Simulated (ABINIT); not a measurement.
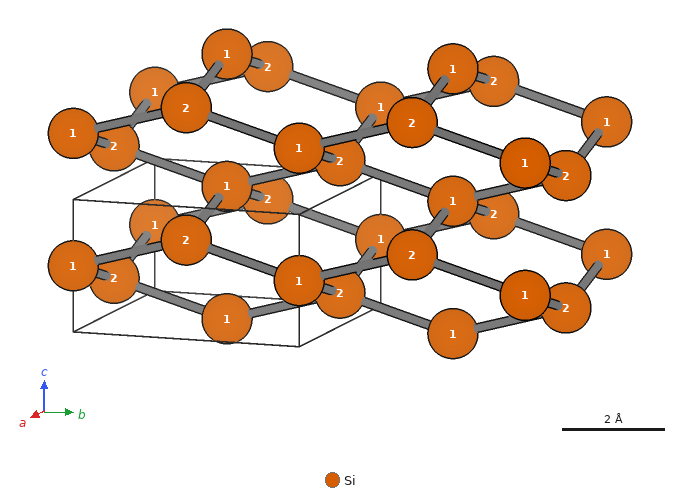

Figure 1. The input geometry (ball-and-stick view of the cell 2 times as large as that of the calculation, set on its symmetry axes, repeated 1 × 2 × 2, seen slightly off an axis; atoms are numbered from 1 in the order of the input).

# Single-point calculation of Si

System: Si (I4₁/amd, 2 atoms in the cell).
Method: Kohn-Sham DFT of a periodic cell, LDA, PseudoDojo NC SR LDA v0.4.1 standard, no spin polarisation (ABINIT 10.8.3).

The structure derives from a Materials Project entry.

Input
```
# Pseudopotentials
pp_dirpath "./"
pseudos "Si.upf"

# Structure
acell 3*1.0 Angstrom
rprim
    -2.3713723045     2.3713723045     1.3292653899
     2.3713723045    -2.3713723045     1.3292653899
     2.3713723045     2.3713723045    -1.3292653899
ntypat 1
znucl 14
natom 2
typat 1 1
xred
     0.5000000000     0.5000000000     0.0000000000
     0.2500000000     0.7500000000     0.5000000000

# Plane-wave basis
ecut 14.0

# k points
kptopt 1
ngkpt 8 8 8
nshiftk 1
shiftk 0.0 0.0 0.0

# Exchange and correlation
ixc 7

# Bands and occupations
nband 8
occopt 3
tsmear 0.05 eV

# SCF cycle
nstep 100
tolvrs 1.0e-10

# Output
iomode 3
prtwf 0
prteig 0
prtebands 0
enunit 1
prtden 1
prtvha 1
prtvclmb 1
prtpot 1
prtelf 1
```

Machine: 1 thread of Arm Neoverse V1, 24 GiB of memory available, shared host.

Launched with:
```bash
abinit run.abi > log 2>&1
```

Log
```
.Version 10.8.3 of ABINIT
 Symmetries : space group I4_1/a m d (#141); Bravais tI (body-center tetrag.)
================================================================================
 Values of the parameters that define the memory need of the present run
     intxc =       0    ionmov =       0      iscf =       7    lmnmax =       6
     lnmax =       6     mgfft =      24  mpssoang =       3    mqgrid =    3001
     natom =       2  nloc_mem =       1    nspden =       1   nspinor =       1
    nsppol =       1      nsym =      16    n1xccc =    2501    ntypat =       1
    occopt =       3   xclevel =       1
       mpw =         516          nfft =       13824          nkpt =          59
================================================================================
================================================================================

--------------------------------------------------------------------------------
------------- Echo of variables that govern the present computation ------------
--------------------------------------------------------------------------------
 -outvars: echo values of preprocessed input variables --------
            acell      1.8897261259E+00  1.8897261259E+00  1.8897261259E+00 Bohr
              amu      2.80855000E+01
             ecut      1.40000000E+01 Hartree
           enunit           1
                       outvar_i_n : Printing only first  50 k-points.
              ixc           7
                       outvar_i_n : Printing only first  50 k-points.
         kptrlatt        8    0    0      0    8    0      0    0    8
          kptrlen      4.01911606E+01
            natom           2
            nband           8
            ngfft          24      24      24
             nkpt          59
            nstep         100
             nsym          16
           ntypat           1
                       prtocc : prtvol=0, do not print more k-points.
           occopt           3
        prtebands           0
           prteig           0
           prtelf           1
           prtpot           1
         prtvclmb           1
           prtvha           1
            prtwf           0
            rprim     -2.3713723045E+00  2.3713723045E+00  1.3292653899E+00
                       2.3713723045E+00 -2.3713723045E+00  1.3292653899E+00
                       2.3713723045E+00  2.3713723045E+00 -1.3292653899E+00
          spgroup         141
           tolvrs      1.00000000E-10
           tsmear      1.83746611E-03 Hartree
            typat      1  1
                       outvars : Printing only first  50 k-points.
           xangst      4.7677175149E-17 -8.8694727313E-18  1.3292653899E+00
                       2.3713723045E+00  1.0336428268E-16  6.6463269495E-01
            xcart      9.0096803489E-17 -1.6760874343E-17  2.5119475356E+00
                       4.4812441981E+00  1.9533018547E-16  1.2559737678E+00
             xred      5.0000000000E-01  5.0000000000E-01  8.1825410426E-18
                       2.5000000000E-01  7.5000000000E-01  5.0000000000E-01
            znucl       14.00000

================================================================================

 chkinp: Checking input parameters for consistency.

================================================================================
== DATASET  1 ==================================================================

--- !DatasetInfo
iteration_state: {dtset: 1, }
dimensions: {natom: 2, nkpt: 59, mband: 8, nsppol: 1, nspinor: 1, nspden: 1, mpw: 516, }
cutoff_energies: {ecut:  14.0, pawecutdg:  -1.0, }
electrons: {nelect:   8.00000000E+00, charge:   0.00000000E+00, occopt:   3.00000000E+00, tsmear:   1.83746611E-03, }
meta: {optdriver: 0, ionmov: 0, optcell: 0, iscf: 7, paral_kgb: 0, }
...

 Exchange-correlation functional for the present dataset will be:
  LDA: Perdew-Wang 92 LSD fit to Ceperley-Alder data - ixc=7
  J.P.Perdew and Y.Wang, PRB 45, 13244 (1992)

 Real(R)+Recip(G) space primitive vectors, cartesian coordinates (Bohr,Bohr^-1):
 R(1)= -4.4812442  4.4812442  2.5119475  G(1)=  0.0000000  0.1115762  0.1990487
 R(2)=  4.4812442 -4.4812442  2.5119475  G(2)=  0.1115762  0.0000000  0.1990487
 R(3)=  4.4812442  4.4812442 -2.5119475  G(3)=  0.1115762  0.1115762  0.0000000
 Unit cell volume ucvol=  2.0177520E+02 bohr^3
 Angles (23,13,12)=  9.78034512E+01  9.78034512E+01  1.36756567E+02 degrees

 getcut: wavevector=  0.0000  0.0000  0.0000  ngfft=  24  24  24
         ecut(hartree)=     14.000   => boxcut(ratio)=   2.09330

--- Pseudopotential description ------------------------------------------------
- pspini: atom type   1  psp file is ./Si.upf
12 -1012 2 -1 1510                            pspcod,pspxc,lmax,lloc,mmax
     nproj     2     2     2

   1.06720633E+02                                ecore*ucvol(ha*bohr**3)
--------------------------------------------------------------------------------

================================================================================

--- !BeginCycle
iteration_state: {dtset: 1, }
solver: {iscf: 7, nstep: 100, nline: 4, wfoptalg: 0, }
tolerances: {tolvrs: 1.00E-10, }
...

     iter   Etot(hartree)      deltaE(h)  residm     vres2
 ETOT  1  -8.5071330335754    -8.507E+00 2.076E-02 3.846E-01
 ETOT  2  -8.5094146110866    -2.282E-03 4.177E-03 7.440E-03
 ETOT  3  -8.5094165034659    -1.892E-06 2.526E-03 5.080E-05
 ETOT  4  -8.5094165220766    -1.861E-08 9.693E-04 3.029E-07
 ETOT  5  -8.5094165221592    -8.258E-11 9.923E-04 1.142E-09
 ETOT  6  -8.5094165221595    -2.949E-13 2.365E-04 1.421E-12

 At SCF step    6       vres2   =  1.42E-12 < tolvrs=  1.00E-10 =>converged.

 Compute ELF
--------------------------------------------------------------------------------

 Compute kinetic energy density

 Compute gradient of the electron density
 Electron Localization Function (ELF) [min:0;max:1]
)     Maximum=    8.7246E-01  at reduced coord.    0.4167    0.6250    0.7917
)     Minimum=    1.0516E-06  at reduced coord.    0.5000    0.5000    0.0000
   Integrated=    9.7849E+01

--------------------------------------------------------------------------------
 End of ELF section

 Cartesian components of stress tensor (hartree/bohr^3)
  sigma(1 1)=  4.95747456E-05  sigma(3 2)=  0.00000000E+00
  sigma(2 2)=  4.95747456E-05  sigma(3 1)=  0.00000000E+00
  sigma(3 3)=  2.15388396E-06  sigma(2 1)=  0.00000000E+00

--- !ResultsGS
iteration_state: {dtset: 1, }
comment   : Summary of ground state results
lattice_vectors:
- [ -4.4812442,   4.4812442,   2.5119475, ]
- [  4.4812442,  -4.4812442,   2.5119475, ]
- [  4.4812442,   4.4812442,  -2.5119475, ]
lattice_lengths: [   6.81711,    6.81711,    6.81711, ]
lattice_angles: [ 97.803,  97.803, 136.757, ] # degrees, (23, 13, 12)
lattice_volume:   2.0177520E+02
convergence: {deltae: -2.949E-13, res2:  1.421E-12, residm:  2.365E-04, diffor: null, }
etotal    :  -8.50941652E+00
entropy   :   0.00000000E+00
fermie    :   2.92845394E-01
cartesian_stress_tensor: # hartree/bohr^3
- [  4.95747456E-05,   0.00000000E+00,   0.00000000E+00, ]
- [  0.00000000E+00,   4.95747456E-05,   0.00000000E+00, ]
- [  0.00000000E+00,   0.00000000E+00,   2.15388396E-06, ]
pressure_GPa:  -9.9348E-01
xred      :
- [  5.0000E-01,   5.0000E-01,   8.1825E-18, Si]
- [  2.5000E-01,   7.5000E-01,   5.0000E-01, Si]
cartesian_forces: # hartree/bohr
- [ -0.00000000E+00,  -0.00000000E+00,  -0.00000000E+00, ]
- [ -0.00000000E+00,  -0.00000000E+00,  -0.00000000E+00, ]
force_length_stats: {min:   0.00000000E+00, max:   0.00000000E+00, mean:   0.00000000E+00, }
...

 Integrated electronic density in atomic spheres:
 ------------------------------------------------
 Atom  Sphere_radius  Integrated_density
    1        2.00000          1.74942510
    2        2.00000          1.74942510
================================================================================

 ----iterations are completed or convergence reached----

 Mean square residual over all n,k,spin=   14.521E-07; max=  23.648E-05
 reduced coordinates (array xred) for    2 atoms
       0.500000000000      0.500000000000      0.000000000000
       0.250000000000      0.750000000000      0.500000000000
 rms dE/dt=  0.0000E+00; max dE/dt=  0.0000E+00; dE/dt below (all hartree)
    1       0.000000000000      0.000000000000      0.000000000000
    2       0.000000000000      0.000000000000      0.000000000000

 cartesian coordinates (angstrom) at end:
    1      0.00000000000000    -0.00000000000000     1.32926538990000
    2      2.37137230450000     0.00000000000000     0.66463269495000

 cartesian forces (hartree/bohr) at end:
    1     -0.00000000000000    -0.00000000000000    -0.00000000000000
    2     -0.00000000000000    -0.00000000000000    -0.00000000000000
 frms,max,avg= 0.0000000E+00 0.0000000E+00   0.000E+00  0.000E+00  0.000E+00 h/b

 cartesian forces (eV/Angstrom) at end:
    1     -0.00000000000000    -0.00000000000000    -0.00000000000000
    2     -0.00000000000000    -0.00000000000000    -0.00000000000000
 frms,max,avg= 0.0000000E+00 0.0000000E+00   0.000E+00  0.000E+00  0.000E+00 e/A
 length scales=  1.889726125908  1.889726125908  1.889726125908 bohr
              =  1.000000000000  1.000000000000  1.000000000000 angstroms
 Fermi (or HOMO) energy (eV) =   7.96873   Average Vxc (eV)= -10.85800
 Eigenvalues (   eV  ) for nkpt=  59  k points:
 kpt#   1, nband=  8, wtk=  0.00195, kpt=  0.0000  0.0000  0.0000 (reduced coord)
  -5.93508    5.50228    5.50228    6.13149    9.53852   15.43861   16.91443   16.95421
 prteigrs : prtvol=0 or 1, do not print more k-points.

--- !EnergyTerms
iteration_state     : {dtset: 1, }
comment             : Components of total free energy in Hartree
kinetic             :  3.15846498392083E+00
hartree             :  8.90299709192256E-02
xc                  : -3.15149631436311E+00
Ewald energy        : -9.82209176883179E+00
psp_core            :  5.28908585021445E-01
local_psp           : -6.05116283747752E-01
non_local_psp       :  1.29322579701949E+00
internal            : -8.50907503006166E+00
'-kT*entropy'       : -3.41492097808796E-04
total_energy        : -8.50941652215946E+00
total_energy_eV     : -2.31553019712414E+02
band_energy         :  7.18159841213732E-01
...

 Cartesian components of stress tensor (hartree/bohr^3)
  sigma(1 1)=  4.95747456E-05  sigma(3 2)=  0.00000000E+00
  sigma(2 2)=  4.95747456E-05  sigma(3 1)=  0.00000000E+00
  sigma(3 3)=  2.15388396E-06  sigma(2 1)=  0.00000000E+00

-Cartesian components of stress tensor (GPa)         [Pressure= -9.9348E-01 GPa]
- sigma(1 1)=  1.45853937E+00  sigma(3 2)=  0.00000000E+00
- sigma(2 2)=  1.45853937E+00  sigma(3 1)=  0.00000000E+00
- sigma(3 3)=  6.33694538E-02  sigma(2 1)=  0.00000000E+00

== END DATASET(S) ==============================================================
================================================================================

 -outvars: echo values of variables after computation  --------
            acell      1.8897261259E+00  1.8897261259E+00  1.8897261259E+00 Bohr
           etotal     -8.5094165222E+00
            fcart     -0.0000000000E+00 -0.0000000000E+00 -0.0000000000E+00
                      -0.0000000000E+00 -0.0000000000E+00 -0.0000000000E+00
            rprim     -2.3713723045E+00  2.3713723045E+00  1.3292653899E+00
                       2.3713723045E+00 -2.3713723045E+00  1.3292653899E+00
                       2.3713723045E+00  2.3713723045E+00 -1.3292653899E+00
           strten      4.9574745571E-05  4.9574745571E-05  2.1538839553E-06
                       0.0000000000E+00  0.0000000000E+00  0.0000000000E+00
           xangst      4.7677175149E-17 -8.8694727313E-18  1.3292653899E+00
                       2.3713723045E+00  1.0336428268E-16  6.6463269495E-01
             xred      5.0000000000E-01  5.0000000000E-01  8.1825410426E-18
                       2.5000000000E-01  7.5000000000E-01  5.0000000000E-01
 Calculation completed.
```

Key numbers

```json
{"quantity": "outcome", "value": "converged"}
{"quantity": "space group (tolerance 0.01 Å)", "value": "I4₁/amd (141)"}
{"quantity": "electrons treated", "value": "8"}
{"quantity": "free energy", "value": "−231.5530 eV"}
{"quantity": "Fermi energy", "value": "7.969 eV"}
{"quantity": "gap on the k-point mesh", "value": "none (metallic)"}
{"quantity": "pressure", "value": "−0.99 GPa"}
{"quantity": "largest force (length of the vector)", "value": "under 0.001 eV/Å"}
{"quantity": "wall time", "value": "5.7 s"}
{"quantity": "peak memory", "value": "0.06 GiB"}
```
